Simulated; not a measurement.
Single-point calculation, with input and output: TmN₆H₁₈ (charge +2)

The run: single-point calculation of TmN₆H₁₈, charge +2, multiplicity 2. Method and program: UKS PBE-D4/def2-TZVP.

The geometry comes from this level: PBE-D4/def2-SVP.

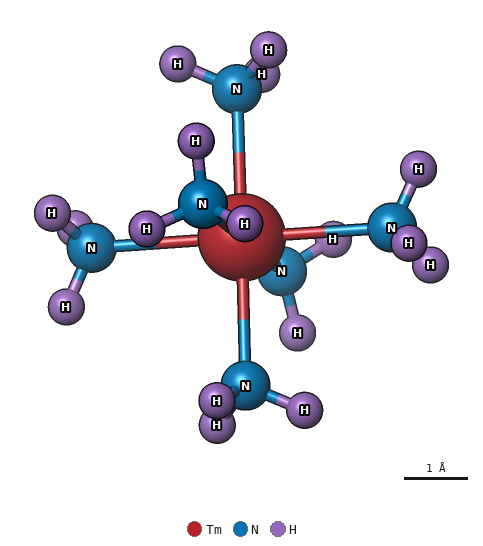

Figure 1. The structure as given in the input (ball-and-stick view, seen at a tilt). Sticks mark near contacts. Bond lengths as drawn: H–N 1.04 Å and N–Tm 2.46 to 2.48 Å.

### Input file
```yaml
crystal:
  periodic: [false, false, false]
  atoms:
    - {symbol: Tm, position_ang: [0.003090, 0.002371, 0.002106]}
    - {symbol: N, position_ang: [0.029164, 0.024031, 2.483881]}
    - {symbol: H, position_ang: [0.877654, 0.434022, 2.918203]}
    - {symbol: H, position_ang: [-0.037656, -0.904713, 2.942729]}
    - {symbol: H, position_ang: [-0.739098, 0.556697, 2.934677]}
    - {symbol: N, position_ang: [-0.050607, -0.021159, -2.479551]}
    - {symbol: H, position_ang: [-0.878784, -0.481933, -2.902808]}
    - {symbol: H, position_ang: [0.742704, -0.505674, -2.941659]}
    - {symbol: H, position_ang: [-0.046272, 0.909700, -2.939555]}
    - {symbol: N, position_ang: [2.464221, -0.018126, 0.043824]}
    - {symbol: H, position_ang: [2.911986, 0.917978, 0.021947]}
    - {symbol: H, position_ang: [2.913011, -0.514936, -0.749586]}
    - {symbol: H, position_ang: [2.887835, -0.466159, 0.878436]}
    - {symbol: N, position_ang: [-2.458231, 0.014575, -0.062918]}
    - {symbol: H, position_ang: [-2.876013, 0.580650, -0.825828]}
    - {symbol: H, position_ang: [-2.924083, 0.379920, 0.790758]}
    - {symbol: H, position_ang: [-2.895639, -0.917854, -0.191850]}
    - {symbol: N, position_ang: [0.017717, 2.461017, 0.019818]}
    - {symbol: H, position_ang: [0.304597, 2.885479, 0.922296]}
    - {symbol: H, position_ang: [-0.899016, 2.907387, -0.174045]}
    - {symbol: H, position_ang: [0.651214, 2.909224, -0.669651]}
    - {symbol: N, position_ang: [-0.000129, -2.458146, -0.002827]}
    - {symbol: H, position_ang: [-0.219870, -2.889977, -0.920690]}
    - {symbol: H, position_ang: [-0.679713, -2.904878, 0.642544]}
    - {symbol: H, position_ang: [0.901927, -2.899526, 0.259770]}
basis:
  gaussian: {orbitals: def2-TZVP, initial_orbitals: start.molden}
total_charge: 2
magnetization: {spin_polarized: true, initial_magnetization: 1}
hamiltonian: {xc: pbe, dispersion: d4}
scf: {omitted_lower_state_checks: [starts]}
output: {orbitals: {seedname: orbitals}}
```

Run as:
```bash
dft run in.yaml --threads 4 --pin off --events-out ev --progress --plain --max-ram 6963MiB
```

### The program's output
```
Functional definition: PBE
  name "PBE"
  cite "Perdew, Burke & Ernzerhof, Phys. Rev. Lett. 77, 3865 (1996) doi:10.1103/PhysRevLett.77.3865"
  parent pbe
  parameter kappa = 0.804
  parameter beta = 0.06672455060314922
  exchange = pbe_x(kappa = kappa, mu = beta*pi^2/3)
  correlation = pbe_c(beta = beta)
these checks for a lower state are left out or cut short: starts
2443 factors; their error is unknown
mean field evaluation 1: about -38768.3035 eV, gradient 1.1e1 eV
mean field evaluation 2: about -38768.5676 eV, gradient 8.2e-1 eV
mean field evaluation 4: about -38768.5652 eV, gradient 3.6e0 eV
mean field evaluation 8: about -38768.5024 eV, gradient 4.5e-1 eV
mean field evaluation 16: about -38768.5037 eV, gradient 1.3e-3 eV
mean field -38768.50370777 eV, -1424.7162330251 hartree, gradient 8.3e-6 eV, S^2 0.827466; 0 other end points of the search recorded, 0 dependent functions left out
reference -38768.50383879 eV, -1424.7162378399 hartree; 50, 49 occupied and 340, 341 virtual orbitals, 2443 factors
Total energy: -38768.91736475 eV, -1424.7314346386 hartree
Checks for a lower state left out: starts
```

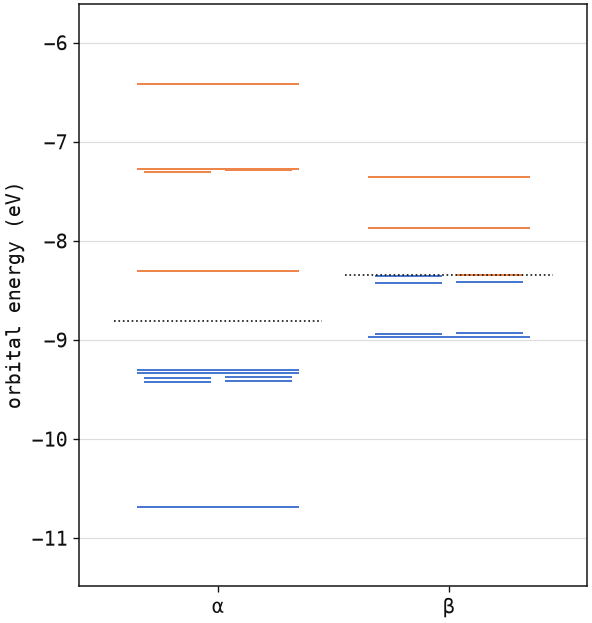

Figure 2. Orbital energies near the frontier for α and β spins; the dotted line parts filled from empty levels, and levels within 0.02 eV of each other stand side by side. α: highest filled −9.30 eV, lowest empty −8.31 eV, 0.99 eV apart; β: highest filled −8.35 eV, lowest empty −8.35 eV, 0.00 eV apart.

### Results in brief

| quantity | value |
| --- | --- |
| outcome | converged |
| total energy | −38768.9174 eV |
| mean-field energy | −38768.5038 eV |
| dispersion energy | −0.4135 eV |
| ⟨S²⟩ | 0.827 |
| SCF solution under orbital rotations | stable |
| HOMO (either spin) | −8.35 eV |
| LUMO (either spin) | −8.35 eV |
| hardware | 4 threads of Arm Neoverse V1, 23 GiB of memory available, shared host |
| wall time | 74 s (CPU time 4.7 min) |
| peak memory | 2.5 GiB |
